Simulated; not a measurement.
## ThGa₂: single-point calculation

ThGa₂ (I4₁/amd, 6 atoms in the cell), computed with DFT, PBE, plane waves, PAW, no spin polarisation.

The structure derives from an entry of the Crystallography Open Database. Figures and captions count atoms from 1; the log counts them from 0 in places.

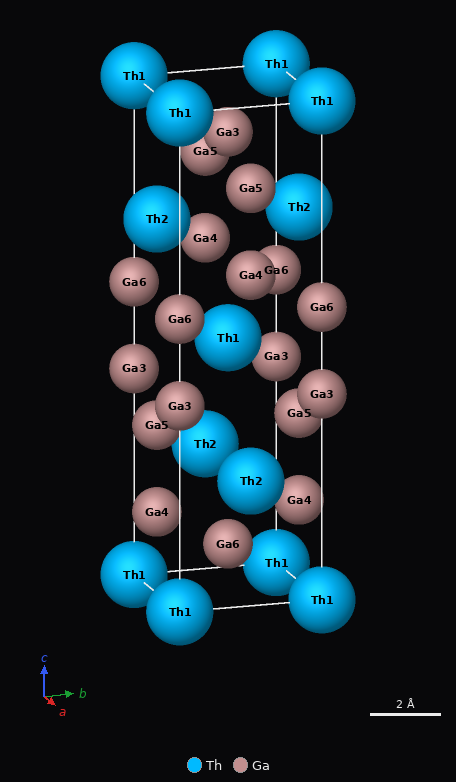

The structure as given in the input (spheres-only view of the cell 2 times as large as that of the calculation, set on its symmetry axes, seen slightly off an axis; atoms are numbered from 1 in the order of the input).

**Summary**

```csv
quantity,value
outcome,converged
space group (tolerance 0.01 Å),I4₁/amd (141)
electrons treated,76
free energy,−41603.0620 eV
Fermi energy,12.692 eV
pressure,−1.65 GPa
largest force (length of the vector),0.652 eV/Å
hardware,"1 thread of Intel Xeon @ 2.90GHz (Ice Lake), 192 GiB of memory available, shared host"
wall time,5.9 s
peak memory,0.47 GiB
```

**Notes**

Settings chosen away from the usual ones: scf.occupations.method set to gaussian (from fermi_dirac); scf.occupations.width set to 0.025. Spin–orbit coupling is left out, which matters for Th.

**Input file**
```yaml
crystal:
  lattice:
    - [0.0, 4.301394, 0.0]
    - [4.301394, 0.0, 0.0]
    - [2.150697, 2.150697, -7.446478]
  atoms:
    - { symbol: Th, position: [0.0, 0.0, 0.0] }
    - { symbol: Th, position: [0.75, 0.25, 0.5] }
    - { symbol: Ga, position: [0.413, 0.413, 0.174] }
    - { symbol: Ga, position: [0.163, 0.663, 0.674] }
    - { symbol: Ga, position: [0.337, 0.837, 0.326] }
    - { symbol: Ga, position: [0.587, 0.587, 0.826] }
  symmetry: { tolerance: 0.0003 }
kpoints:
  mp_grid: { grid: [4, 4, 4], shift: [0, 0, 0] }
magnetization:
  spin_polarized: false
scf:
  occupations: { method: gaussian, width: 0.025 }
hamiltonian:
  pseudopotentials: { kind: paw }
  xc: pbe
basis:
  ecutwfc: 420
output:
  forces: true
  stress: true
  eigenvalues: true
```

Run as:
```bash
dft run input.yaml --threads 1 --pin off --max-ram 2560MiB --backend cpu --events-out ev --progress --plain --runs-dir out
```

**The program's output**
```
Engine: dft, x86_64-unknown-linux-gnu
Pseudopotentials: kind: paw
Pseudopotential: Th, paw, valence charge 12, recommended cutoff 420 eV (normal), Th.paw
Pseudopotential: Ga, paw, valence charge 13, recommended cutoff 420 eV (normal), Ga.paw
Functional definition: PBE
  parameter kappa = 0.804
  parameter beta = 0.06672455060314922
  exchange = pbe_x(kappa = kappa, mu = beta*pi^2/3)
  correlation = pbe_c(beta = beta)
Crystal: 6 atoms, lattice volume = 137.775 Å³
Basis set: ecut = 420 eV, 2681 PW (Γ), exchange–correlation on 60×60×108 points (8 copies of the dense FFT grid, shifted against one another)
Bands: 46, of which v1, the nominal top of the filled ones, is band 38 counted from 1 (37 counted from 0)
Symmetry: 16 space group operations
Space group: I41/amd (ITA 141), of the structure as read, at distance tolerance 1.5e-3 Å
k-points: 13 of 64
Non-local potential: Th, projectors of the file, l = 0: 3, l = 1: 2, l = 2: 2, l = 3: 3
Non-local potential: Ga, projectors of the file, l = 0: 2, l = 1: 2, l = 2: 3, l = 3: 1
PAW form: soft (Blöchl's): semilocal exchange-correlation on the pseudo side does not see the compensation charge
PAW one-centre angular grid: Th, 590 points (default); XC on 64 Gauss nodes
PAW one-centre angular grid: Ga, 590 points (default); XC on 64 Gauss nodes
Initial density: superposition of atomic densities (neutral atoms: chi_scale 0, normalization atom), corrected by the library's trained network
Initial wavefunctions: pseudopotential atomic-orbital guess
Functional: x = pbe(κ = 0.804, μ = 0.2195149727645171), c = pbe(β = 0.06672455060314922)
SCF iter   1: F=—  HF=-41603.061202 eV  |F-HF|=—  |Δ(HF+E_count)|=         —  Δρ=2.36e-3  dr2=5.89e-3  ethr=1.77e-3  ⟨swp⟩=5.9  Hψ=2521  notcnv=0
preconditioner: auto → Resta (q_TF=auto, 2.471 Å⁻¹)  ε∞=5.1  [insulator: Δε(μ)=0.068 eV  Ē_g=13.338 eV  σ=0.025 eV  W_gap=0.87  n_scr=32 (ndim 8)  ℏωp=26.8 eV  f_vac=0.000  D(μ)=3.13/eV (n_scr^D=20)  ε∞_Penn≈5.1]
SCF iter   2: F=—  HF=-41603.061733 eV  |F-HF|=—  |Δ(HF+E_count)|=   5.31e-4  Δρ=1.40e-3  dr2=2.01e-3  ethr=7.75e-6  ⟨swp⟩=2.5  Hψ=1258  notcnv=0  defer=16
SCF iter   3: F=—  HF=-41603.062005 eV  |F-HF|=—  |Δ(HF+E_count)|=   2.72e-4  Δρ=2.61e-4  dr2=9.58e-5  ethr=2.64e-6  ⟨swp⟩=2.2  Hψ=953  notcnv=0  defer=11
automatic band count: iteration 3 solves 45 bands in place of 46: the levels show a gap, and the empty bands left out lie too high to hold charge; the band table lists the bands solved (type scf.n_extra_bands for more)
SCF iter   4: F=—  HF=-41603.061942 eV  |F-HF|=—  |Δ(HF+E_count)|=   6.28e-5  Δρ=1.08e-4  dr2=1.27e-5  ethr=1.26e-7  ⟨swp⟩=2.0  Hψ=948  notcnv=0  defer=11
SCF iter   5: F=—  HF=-41603.061950 eV  |F-HF|=—  |Δ(HF+E_count)|=   8.57e-6  Δρ=3.07e-5  dr2=1.05e-6  ethr=1.68e-8  ⟨swp⟩=2.0  Hψ=938  notcnv=0  defer=11
SCF iter   6: F=-41603.061951 eV  HF=-41603.061951 eV  |F-HF|=7.75e-9  |Δ(HF+E_count)|=   2.01e-7  Δρ=8.60e-6  dr2=8.48e-8  ethr=1.32e-10  ⟨swp⟩=8.9  Hψ=3023  notcnv=0
SCF 1 converged in 6 iterations: F = -41603.061951 eV  dr2 = 8.48e-8
  greatest PAW one-centre occupation: 0.994 electrons in one spin orbital (limit 2), on the Ga atom at site 5 (counted from 0), in its partial waves of l = 2
SCF converged after 6 iterations
Free energy (F): -41603.061951 eV
Harris-Foulkes:  -41603.061951 eV  (|F-HF|=7.75e-9)
Internal energy: -41603.060941 eV  (E = F + TS)
E sigma→0 (E₀):  -41603.061446 eV
Entropy (-TS):   -0.001010 eV (-0.168 meV/atom)
Fermi energy:    12.691619 eV
--- Per-component energies (eV) ---
  E_band       = -69.894834
  E_kinetic    = 909.630172
  E_local      = -8580.390674  (includes V_loc(G=0)·N_el)
  E_nonlocal   = 2003.830860
  E_hartree    = 3953.853231
  E_xc         = -1055.820639
  E_vxc        = -589.311224  (∫ρ·V_xc dr)
  E_paw        = -32042.219636  (= ΣΔE_a)
  E_vpaw       = -1721.350914  (= ΣTr[D̂ρ^β])
  E_aug_tail   = -0.000402  (compensation charges beyond the density's cutoff)
  E_ewald      = -6791.943853
  E_smearing   = -0.001010  (= −TS)
  E_closure    = -0.000000  (closes the sum)
  Σ components = -41603.061951   (vs F -41603.061951, Δ=0.00e0)
--- Forces (eV/Å), atoms counted from 1 ---
  atom   1  Th     0.00000000     0.00000000     0.00000000
  atom   2  Th     0.00000000    -0.00000000     0.00000000
  atom   3  Ga     0.00000000     0.00000000     0.65220458
  atom   4  Ga     0.00000000     0.00000000     0.65220458
  atom   5  Ga     0.00000000     0.00000000    -0.65220458
  atom   6  Ga     0.00000000     0.00000000    -0.65220458
  max |Σ_I F_I| component: 1.11e-16 eV/Å
--- Stress (GPa, compression-positive) ---
       -0.674380       0.000000       0.000000
        0.000000      -0.674380       0.000000
        0.000000       0.000000      -3.595180
  P = ⅓ Tr σ = -1.6480 GPa (-16.480 kbar)
--- Band table (eV; the first three rows and the last of 13) ---
  k-point 0: bands = ["-27.3232", "-27.3095", "-5.4356", "-5.0998", "-5.0998", "-5.0748", "-5.0748", "-5.0113", "-2.2652", "-2.2398", "-2.2314", "-2.2314", "-2.2159", "-2.1679", "-2.1416", "-2.1032", "-2.0457", "-2.0457", "-1.9859", "-1.9275", "-1.9275", "-1.8521", "-1.8521", "-1.8414", "-1.8265", "-1.8249", "-1.8190", "-1.7951", "2.8993", "5.5303", "6.2343", "10.9767", "11.0163", "11.0163", "11.4072", "11.5649", "11.5649", "11.9513", "12.6528", "12.9715", "13.3404", "13.8468", "13.8468", "14.0669", "14.0669"]
  k-point 1: bands = ["-27.3212", "-27.3115", "-5.3776", "-5.1093", "-5.1093", "-5.0781", "-5.0654", "-5.0654", "-2.2514", "-2.2353", "-2.2342", "-2.2342", "-2.2198", "-2.1643", "-2.1458", "-2.1457", "-2.0271", "-2.0271", "-1.9424", "-1.9424", "-1.9408", "-1.8529", "-1.8529", "-1.8379", "-1.8335", "-1.8245", "-1.8220", "-1.8061", "3.1264", "4.6747", "7.2635", "10.1823", "10.9927", "10.9927", "11.2377", "11.4840", "11.5791", "11.5791", "13.1098", "13.2533", "13.7396", "13.7396", "13.9447", "14.1639", "14.1639"]
  k-point 2: bands = ["-27.3164", "-27.3164", "-5.2322", "-5.2322", "-5.1158", "-5.1158", "-5.0589", "-5.0589", "-2.2368", "-2.2368", "-2.2297", "-2.2297", "-2.2058", "-2.2058", "-2.1552", "-2.1552", "-1.9934", "-1.9934", "-1.9727", "-1.9727", "-1.8747", "-1.8747", "-1.8534", "-1.8534", "-1.8297", "-1.8297", "-1.8185", "-1.8185", "3.7566", "3.7566", "8.7152", "8.7152", "10.9666", "10.9666", "11.1541", "11.1541", "11.6005", "11.6005", "13.6079", "13.6079", "13.6452", "13.6452", "14.2326", "14.2326", "14.2958"]
  k-point 12: bands = ["-27.3025", "-27.3025", "-5.3675", "-5.3675", "-5.3372", "-5.3372", "-5.1235", "-5.1235", "-2.3629", "-2.3629", "-2.3404", "-2.3404", "-2.1041", "-2.1041", "-2.1035", "-2.1035", "-2.0385", "-2.0385", "-1.8936", "-1.8936", "-1.8823", "-1.8823", "-1.8754", "-1.8754", "-1.7468", "-1.7468", "-1.7163", "-1.7163", "5.0953", "5.0953", "6.9671", "6.9671", "10.1741", "10.1741", "10.5164", "10.5164", "11.7300", "11.7300", "13.6972", "13.6972", "14.1798", "14.1798", "14.3184", "14.3184", "14.4883"]
```

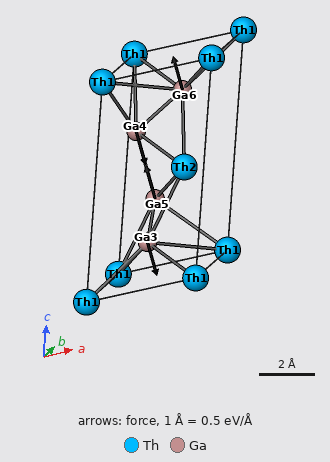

Forces on the atoms as black arrows (ball-and-stick view of the cell of the calculation, seen slightly off an axis; atoms are numbered from 1 in the order of the input). The largest act on all 4 Ga atoms (0.65 eV/Å). The geometry is not a stationary point of this energy.
